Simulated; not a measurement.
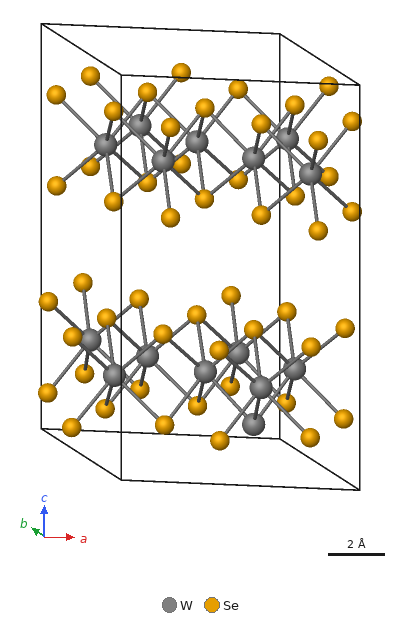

Figure 1. The structure (ball-and-stick view of the cell of the calculation, seen slightly off an axis; bonded neighbours outside the cell are drawn too). An atom can appear more than once, as a periodic image. Near neighbours in the periodic cell (some may lie outside the picture): W has 5 Se at 2.55 to 2.57 Å and 1 W at 2.60 Å; W has 6 Se at 2.54 to 2.58 Å; W has 3 W at 2.60 Å; Se has 3 W at 2.54 to 2.58 Å.

Single-point calculation of W$_{5}$Se$_{9}$ (charge −1) (part 1 of 2)

The run: single-point calculation of W$_{5}$Se$_{9}$ (defect cell, 42 atoms in the cell, total charge −1). Method and program: DFT, PBE, plane waves, PAW, spin-polarised.

The structure derives from a Materials Project entry.

## Output
```
Engine: dft, x86_64-unknown-linux-gnu
Pseudopotentials: kind: paw
Pseudopotential: W, paw, valence charge 14, recommended cutoff 420 eV (normal), W.paw
Pseudopotential: Se, paw, valence charge 16, recommended cutoff 420 eV (normal), Se.paw
Functional definition: PBE
  parameter kappa = 0.804
  parameter beta = 0.06672455060314922
  exchange = pbe_x(kappa = kappa, mu = beta*pi^2/3)
  correlation = pbe_c(beta = beta)
Crystal: 42 atoms, lattice volume = 1005.822 Å³
Basis set: ecut = 420 eV, 19665 PW (Γ), exchange–correlation on 120×120×216 points (8 copies of the dense FFT grid, shifted against one another)
Bands: 387, of which v1, the nominal top of the filled ones, is band 322 counted from 1 (321 counted from 0)
Symmetry: 3 space group operations
Space group: P3 (ITA 143), of the structure as read, at distance tolerance 1.0e-4 Å
Magnetic group: BNS 143.1 (UNI 1231), of the structure as read, at distance tolerance 1.0e-4 Å
k-points: 4 of 8
Non-local potential: W, projectors of the file, l = 0: 3, l = 1: 2, l = 2: 2, l = 3: 1
Non-local potential: Se, projectors of the file, l = 0: 2, l = 1: 2, l = 2: 3, l = 3: 1
PAW form: soft (Blöchl's): semilocal exchange-correlation on the pseudo side does not see the compensation charge
PAW one-centre angular grid: W, 590 points (default); XC on 64 Gauss nodes
PAW one-centre angular grid: Se, 590 points (default); XC on 64 Gauss nodes
Initial density: superposition of atomic densities (chi_scale 0.1, normalization cell)
Starting moments: Σ|m| = 1 μB on 4 of 42 sites
Initial wavefunctions: pseudopotential atomic-orbital guess
Functional: x = pbe(κ = 0.804, μ = 0.2195149727645171), c = pbe(β = 0.06672455060314922)
iter 1 solved again at ethr=2.87e-3 eV; its pass at ethr=3.10e-3 eV (dr2=1.84e1 eV) is discarded
SCF iter   1: F=—  HF=-303447.537632 eV  |F-HF|=—  |Δ(HF+E_count)|=         —  Δρ=1.75e-2 (↑1.75e-2 ↓1.72e-2)  dr2=1.85e1  dr2_m=3.42e-2  M=0.513 μB ∫|m|=0.536 μB  β_m=0.30  ethr=2.87e-3  ⟨swp⟩=1.8  Hψ=14246  notcnv=0
Mixer restart at iter 1: flushing history
preconditioner: auto → none  [metal: Δε(μ)=0.009 eV  Ē_g=8.533 eV  σ=0.010 eV  W_gap=0.40  n_scr=300 (ndim 8)  ℏωp=18.6 eV  f_vac=0.158  D(μ)=34.26/eV (n_scr^D=250)  sad-step TF]
SCF iter   2: F=—  HF=-303446.230807 eV  |F-HF|=—  |Δ(HF+E_count)|=         —  Δρ=1.49e-2 (↑1.49e-2 ↓1.46e-2)  dr2=1.28e1  dr2_m=4.94e-1  M=3.000 μB ∫|m|=3.062 μB  β_m=0.30  ethr=2.87e-3  ⟨swp⟩=2.0  Hψ=3559  notcnv=0
Mixer restart at iter 2: flushing history
preconditioner: auto → Resta (q_TF=auto, 2.532 Å⁻¹)  ε∞=5.8  [insulator: Δε(μ)=0.152 eV  Ē_g=8.461 eV  σ=0.010 eV  W_gap=1.00  n_scr=300 (ndim 8)  ℏωp=18.6 eV  f_vac=0.158  D(μ)=0.00/eV (n_scr^D=0)  ε∞_Penn≈5.8]
spin=Collinear: Resta preconditioning applied to the charge; magnetization (m = ρ↑ − ρ↓) channel mixes plain (no charge-response kernel on spin).
SCF iter   3: F=—  HF=-303444.887034 eV  |F-HF|=—  |Δ(HF+E_count)|=    1.34e0  Δρ=1.12e-2 (↑1.12e-2 ↓1.08e-2)  dr2=6.74e0  dr2_m=2.87e-1  M=3.000 μB ∫|m|=3.146 μB  β_m=0.65  ethr=1.98e-3  ⟨swp⟩=2.0  Hψ=3628  notcnv=0
SCF iter   4: F=—  HF=-303443.655686 eV  |F-HF|=—  |Δ(HF+E_count)|=    1.23e0  Δρ=2.48e-3 (↑2.48e-3 ↓2.18e-3)  dr2=6.12e-1  dr2_m=7.19e-3  M=3.000 μB ∫|m|=3.591 μB  β_m=0.61  ethr=1.05e-3  ⟨swp⟩=2.5  Hψ=4656  notcnv=0  defer=476
SCF iter   5: F=—  HF=-303443.631276 eV  |F-HF|=—  |Δ(HF+E_count)|=   2.44e-2  Δρ=1.31e-3 (↑1.31e-3 ↓9.84e-4)  dr2=9.37e-2  dr2_m=2.88e-3  M=3.000 μB ∫|m|=3.654 μB  β_m=0.80  ethr=9.52e-5  ⟨swp⟩=2.0  Hψ=3521  notcnv=0  defer=476
SCF iter   6: F=—  HF=-303443.646681 eV  |F-HF|=—  |Δ(HF+E_count)|=   1.54e-2  Δρ=6.47e-4 (↑6.47e-4 ↓4.78e-4)  dr2=3.98e-2  dr2_m=1.11e-3  M=3.000 μB ∫|m|=3.714 μB  β_m=0.73  ethr=1.46e-5  ⟨swp⟩=3.0  Hψ=5620  notcnv=0  defer=476
SCF iter   7: F=—  HF=-303443.645801 eV  |F-HF|=—  |Δ(HF+E_count)|=   8.80e-4  Δρ=3.09e-4 (↑3.09e-4 ↓2.37e-4)  dr2=7.73e-3  dr2_m=1.43e-4  M=3.000 μB ∫|m|=3.744 μB  β_m=0.86  ethr=6.20e-6  ⟨swp⟩=2.0  Hψ=3803  notcnv=0  defer=476
SCF iter   8: F=—  HF=-303443.648072 eV  |F-HF|=—  |Δ(HF+E_count)|=   2.27e-3  Δρ=2.86e-4 (↑2.86e-4 ↓2.58e-4)  dr2=1.01e-2  dr2_m=2.64e-5  M=3.000 μB ∫|m|=3.752 μB  β_m=0.73  ethr=1.20e-6  ⟨swp⟩=2.0  Hψ=4384  notcnv=0  defer=476
SCF iter   9: F=—  HF=-303443.647957 eV  |F-HF|=—  |Δ(HF+E_count)|=   1.15e-4  Δρ=9.13e-5 (↑9.13e-5 ↓7.27e-5)  dr2=7.36e-4  dr2_m=1.27e-5  M=3.000 μB ∫|m|=3.754 μB  β_m=0.79  ethr=1.20e-6  ⟨swp⟩=2.0  Hψ=3493  notcnv=0  defer=476
SCF iter  10: F=—  HF=-303443.648207 eV  |F-HF|=—  |Δ(HF+E_count)|=   2.51e-4  Δρ=5.49e-5 (↑5.49e-5 ↓4.72e-5)  dr2=3.67e-4  dr2_m=7.41e-7  M=3.000 μB ∫|m|=3.754 μB  β_m=0.68  ethr=1.14e-7  ⟨swp⟩=2.0  Hψ=5463  notcnv=0  defer=476
SCF iter  11: F=—  HF=-303443.648243 eV  |F-HF|=—  |Δ(HF+E_count)|=   3.62e-5  Δρ=2.01e-5 (↑2.01e-5 ↓1.87e-5)  dr2=3.23e-5  dr2_m=4.14e-7  M=3.000 μB ∫|m|=3.754 μB  β_m=0.80  ethr=5.71e-8  ⟨swp⟩=2.0  Hψ=3792  notcnv=0  defer=476
SCF iter  12: F=—  HF=-303443.648289 eV  |F-HF|=—  |Δ(HF+E_count)|=   4.54e-5  Δρ=1.65e-5 (↑1.65e-5 ↓1.47e-5)  dr2=3.00e-5  dr2_m=9.83e-8  M=3.000 μB ∫|m|=3.752 μB  β_m=0.71  ethr=5.03e-9  ⟨swp⟩=3.0  Hψ=6119  notcnv=0  defer=476
SCF iter  13: F=—  HF=-303443.648292 eV  |F-HF|=—  |Δ(HF+E_count)|=   3.18e-6  Δρ=7.44e-6 (↑7.22e-6 ↓7.44e-6)  dr2=5.28e-6  dr2_m=1.80e-8  M=3.000 μB ∫|m|=3.752 μB  β_m=0.67  ethr=4.66e-9  ⟨swp⟩=2.0  Hψ=3871  notcnv=0  defer=476
SCF iter  14: F=—  HF=-303443.648293 eV  |F-HF|=—  |Δ(HF+E_count)|=   1.38e-6  Δρ=2.89e-6 (↑2.61e-6 ↓2.89e-6)  dr2=8.05e-7  dr2_m=3.58e-9  M=3.000 μB ∫|m|=3.752 μB  β_m=0.74  ethr=8.22e-10  ⟨swp⟩=2.0  Hψ=3892  notcnv=0  defer=476
SCF iter  15: F=—  HF=-303443.648294 eV  |F-HF|=—  |Δ(HF+E_count)|=   6.51e-7  Δρ=1.30e-6 (↑1.30e-6 ↓1.23e-6)  dr2=1.84e-7  dr2_m=1.37e-9  M=3.000 μB ∫|m|=3.752 μB  β_m=0.77  ethr=1.25e-10  ⟨swp⟩=2.0  Hψ=3892  notcnv=0  defer=476
SCF iter  16: F=-303443.648294 eV  HF=-303443.648294 eV  |F-HF|=6.64e-9  |Δ(HF+E_count)|=   1.09e-7  Δρ=6.74e-7 (↑6.74e-7 ↓5.71e-7)  dr2=4.48e-8  dr2_m=8.40e-10  M=3.000 μB ∫|m|=3.752 μB  ethr=1.56e-11  ⟨swp⟩=9.5  Hψ=14108  notcnv=0
SCF 1 converged in 16 iterations: F = -303443.648294 eV  dr2 = 4.48e-8
  greatest PAW one-centre occupation: 1.000 electrons in one spin orbital (limit 2), on the Se atom at site 28 (counted from 0), in its partial waves of l = 2
```

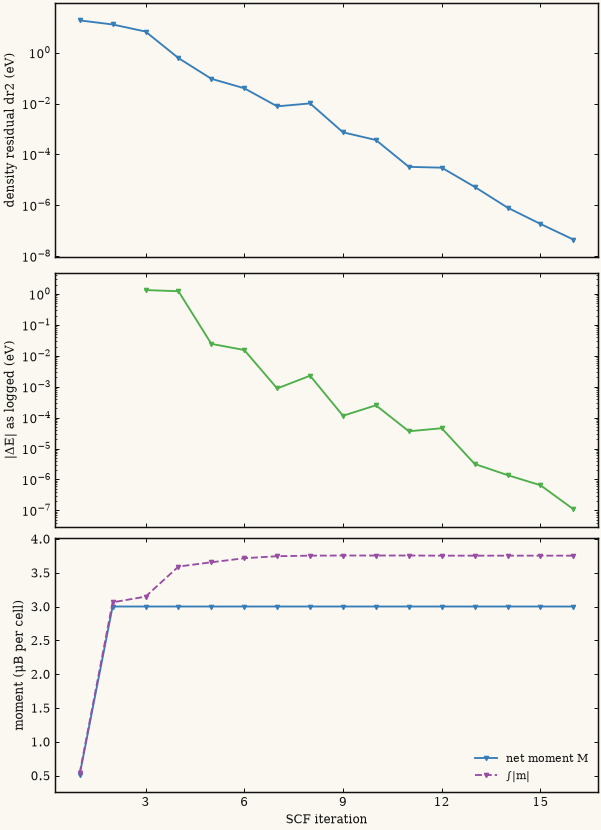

Figure 2. Convergence of the self-consistent field: density residual dr2, size of the energy change and magnetic moment against the SCF iteration. The residual falls almost steadily, with no more than small rises. The net moment goes from 0.5 to 3.0 μB per cell.

```
SCF converged after 16 iterations
Magnetization: 3.0000 μB (323.0000 up, 320.0000 down)
Absolute magnetization: 3.7470 μB (∫|ρ↑−ρ↓|, with the PAW one-centre terms)
Spin contamination: 0.0583 ħ² per cell (⟨S²⟩ above its minimum at these occupations)
Per-site moments (μB) at R_I (Å): [(-0.083969099900138, 1.0528445046456822), (-0.08396909990013798, 1.052844504645682), (0.06813191865298422, 1.0497109895223211), (0.13887278646986145, 1.0496144119074684), (0.13887278646986165, 1.049614411907468), (-0.08396909990013807, 1.0528445046456822), (0.13887278646986156, 1.049614411907468), (0.04197638795633088, 1.0510119914049634), (0.016118970698920994, 1.0511693816466032), (0.016118970698921063, 1.051169381646603), (0.024853627270681855, 1.0511078462423118), (0.016118970698920928, 1.0511693816466037), (0.024853627270681806, 1.0511078462423113), (0.024853627270681848, 1.0511078462423113), (1.2700079020540298, 1.0732747110678995), (0.00874155707417874, 1.0520742213723187), (0.008741557074178572, 1.0520742213723187), (0.00936315347891865, 1.0496144119074684), (0.008741557074178586, 1.0520742213723187), (0.009363153478918551, 1.049614411907468), (0.009363153478918543, 1.049614411907468), (0.0025460472065584813, 1.0510119914049638), (0.002546047206558379, 1.051011991404964), (0.0001960294505791525, 1.0521021431721402), (0.0010136333486266854, 1.0511078462423118), (0.001013633348626734, 1.0511078462423113), (0.0025460472065586734, 1.0510119914049634), (0.0010136333486267073, 1.0511078462423113), (0.024649064198537088, 1.0529018787536506), (0.0169025450743484, 1.0497109895223211), (0.016902545074348446, 1.0497109895223213), (0.02303039350961313, 1.0498884728598954), (0.01690254507434852, 1.0497109895223213), (0.023030393509612876, 1.0498884728598952), (0.023030393509612956, 1.0498884728598954), (0.004302436401619919, 1.0520967043150955), (0.004302436401619695, 1.052096704315096), (0.0013686657099720168, 1.0522446507705017), (0.0036790842010399095, 1.051628128309217), (0.0036790842010397907, 1.0516281283092173), (0.004302436401619822, 1.0520967043150953), (0.0036790842010396836, 1.0516281283092173)]
Free energy (F): -303443.648294 eV
Harris-Foulkes:  -303443.648294 eV  (|F-HF|=6.64e-9)
Internal energy: -303443.648294 eV  (E = F + TS)
E sigma→0 (E₀):  -303443.648294 eV
Fermi energy:    11.476925 eV
--- Per-component energies (eV) ---
  E_band       = -13282.351474
  E_kinetic    = 9971.450049
  E_local      = -108201.414700  (includes V_loc(G=0)·N_el)
  E_nonlocal   = -16054.805025
  E_hartree    = 51613.218890
  E_xc         = -6827.597190
  E_vxc        = -6246.274920  (∫ρ·V_xc dr)
  E_paw        = -180051.017070  (= ΣΔE_a)
  E_vpaw       = 4022.290637  (= ΣTr[D̂ρ^β])
  E_aug_tail   = -0.016902  (compensation charges beyond the density's cutoff)
  E_ewald      = -53893.466345
  E_smearing   = -0.000000  (= −TS)
  E_closure    = 0.000000  (closes the sum)
  E_deformation_potential = -16.163178  (in the stress; not in F)
  Σ components = -303443.648294   (vs F -303443.648294, Δ=0.00e0)
--- Forces (eV/Å), atoms counted from 1 ---
  atom   1  W     -0.00078045     0.00027310     0.00317089
  atom   2  W      0.00015371    -0.00081243     0.00317089
  atom   3  W     -0.00000000    -0.00000000    -0.00017484
  atom   4  W     -0.00010221    -0.00192838     0.00016594
  atom   5  W     -0.00161892     0.00105270     0.00016594
  atom   6  W      0.00062673     0.00053934     0.00317089
  atom   7  W      0.00172113     0.00087568     0.00016594
  atom   8  W      0.00000000    -0.00000000     0.00105283
  atom   9  W      0.00010427    -0.00002873     0.00000669
  atom  10  W     -0.00007702    -0.00007594     0.00000669
  atom  11  W     -0.00076205     0.00021739    -0.00021189
  atom  12  W     -0.00002725     0.00010467     0.00000669
  atom  13  W      0.00019276    -0.00076865    -0.00021189
  atom  14  W      0.00056929     0.00055126    -0.00021189
  atom  15  W      0.00000000    -0.00000000    -0.00677002
  atom  16  Se    -0.00039881    -0.00120391    -0.00023305
  atom  17  Se    -0.00084321     0.00094734    -0.00023305
  atom  18  Se     0.00036435    -0.00092595    -0.00003628
  atom  19  Se     0.00124202     0.00025657    -0.00023305
  atom  20  Se     0.00061972     0.00077851    -0.00003628
  atom  21  Se    -0.00098407     0.00014744    -0.00003628
  atom  22  Se    -0.00009128    -0.00008132    -0.00066140
  atom  23  Se     0.00011607    -0.00003839    -0.00066140
  atom  24  Se     0.00000000    -0.00000000    -0.00100248
  atom  25  Se     0.00038151     0.00016814    -0.00063577
  atom  26  Se    -0.00004514    -0.00041447    -0.00063577
  atom  27  Se    -0.00002479     0.00011971    -0.00066140
  atom  28  Se    -0.00033637     0.00024633    -0.00063577
  atom  29  Se    -0.00000000     0.00000000     0.00200311
  atom  30  Se    -0.00086750     0.00036964     0.00079070
  atom  31  Se     0.00075387     0.00056645     0.00079070
  atom  32  Se     0.00017719     0.00093586     0.00090046
  atom  33  Se     0.00011363    -0.00093610     0.00079070
  atom  34  Se    -0.00089907    -0.00031448     0.00090046
  atom  35  Se     0.00072189    -0.00062138     0.00090046
  atom  36  Se    -0.00022019    -0.00007733    -0.00111464
  atom  37  Se     0.00017707    -0.00015202    -0.00111464
  atom  38  Se     0.00000000    -0.00000000    -0.00024837
  atom  39  Se    -0.00082999     0.00014544    -0.00040755
  atom  40  Se     0.00054095     0.00064607    -0.00040755
  atom  41  Se     0.00004312     0.00022936    -0.00111464
  atom  42  Se     0.00028904    -0.00079151    -0.00040755
  max |Σ_I F_I| component: 6.25e-5 eV/Å
--- Band table (eV; the first three rows and the last of 8) ---
  k-point 0 ↑: bands = ["-64.2140", "-64.2094", "-64.2094", "-64.2034", "-64.2014", "-64.2014", "-64.1768", "-63.6168", "-63.5883", "-63.5847", ... 177 levels left out ..., "-27.6621", "-27.6621", "-27.6057", "-27.5638", "-27.5638", "-26.9496", "-26.9496", "-26.8284", "-4.9146", "-4.2183", "-3.7015", "-3.3475", "-3.3360", "-3.3340", "-3.3340", "-3.3212", "-3.3212", "-3.0853", "-2.9272", "-2.9192", "-2.9192", "-2.9046", "-2.9046", "-2.9004", "-2.7903", "-2.7903", "-2.7291", "-2.7291", "-2.7229",
      "-2.4812", "-2.3442", "-2.3442", "-2.2994", "-2.2887", "-2.2887", "3.5838", "4.2490", "4.3295", "4.3352", "4.3352", "4.3446", "4.3446", "4.3485", "4.3867", "4.9344", "4.9344", "4.9584", "5.1857", "5.1857", "5.2333", "5.2559", "5.2559", "5.2582", "5.2654", "5.2654", "5.4801", "5.4801", "5.4867", "5.5214", "5.5214", "5.5226", "5.6344", "5.8642", "5.8642", "5.8652", "6.0327", "6.0327", "6.1037", "6.1118",
      "6.1118", "6.2796", "6.2796", "6.3499", "6.5133", "6.5322", "6.5322", "6.5649", "6.5649", "6.5699", "6.9893", "6.9893", "7.1685", "7.1935", "7.3671", "7.3671", "7.4186", "7.4396", "7.4396", "7.4437", "7.4555", "7.4555", "7.4765", "7.4847", "7.4847", "7.7770", "7.7770", "7.9484", "7.9687", "7.9687", "8.0076", "8.0382", "8.0382", "8.0541", "8.0746", "8.0746", "8.1033", "8.3492", "8.3556", "8.3556",
      "8.5116", "8.5116", "8.5535", "8.5535", "8.5842", "8.8456", "8.8980", "8.8980", "9.0542", "9.0542", "9.0546", "9.0839", "9.0839", "9.1190", "9.1706", "9.1706", "9.3487", "9.4703", "9.6449", "9.6449", "9.7196", "9.9604", "9.9604", "9.9942", "11.1832", "11.3911", "11.3911", "11.6055", "11.6055", "11.6160", "11.6679", "11.6679", "11.6950", "12.1867", "12.1867", "12.2347", "12.2882", "12.2882", "12.3028", "12.3099",
      "12.3099", "12.4353", "12.4353", "12.4384", "12.4706", "12.5798", "12.5798", "12.6575", "12.6575", "12.6901", "12.7427", "12.7733", "12.7733", "12.8075", "12.8075", "12.8144", "12.8144", "13.0053", "13.0092", "13.0092", "13.0605", "13.1239", "13.1239", "13.2703", "13.3571", "13.3571", "13.5518", "13.5518", "13.6827", "13.7671", "13.9357", "13.9357", "13.9958", "14.0259", "14.0259", "14.0867", "14.2013", "14.2013", "14.4692", "14.4692",
      "14.5260", "14.6513", "14.7169", "14.7169", "15.1632", "15.6998", "15.8068", "15.8068", "15.8807", "15.9687", "15.9687"]
```

The run behind this (42 atoms in its input) took 99 s on 4 threads of virtual AMD Turin (Zen 5), with a peak memory of 6.8 GiB. Command: `dft run input.yaml --threads 4 --pin off --max-ram 10240MiB --backend cpu --events-out ev --progress --plain --runs-dir out`. The host was shared with other jobs. The program was a development build.
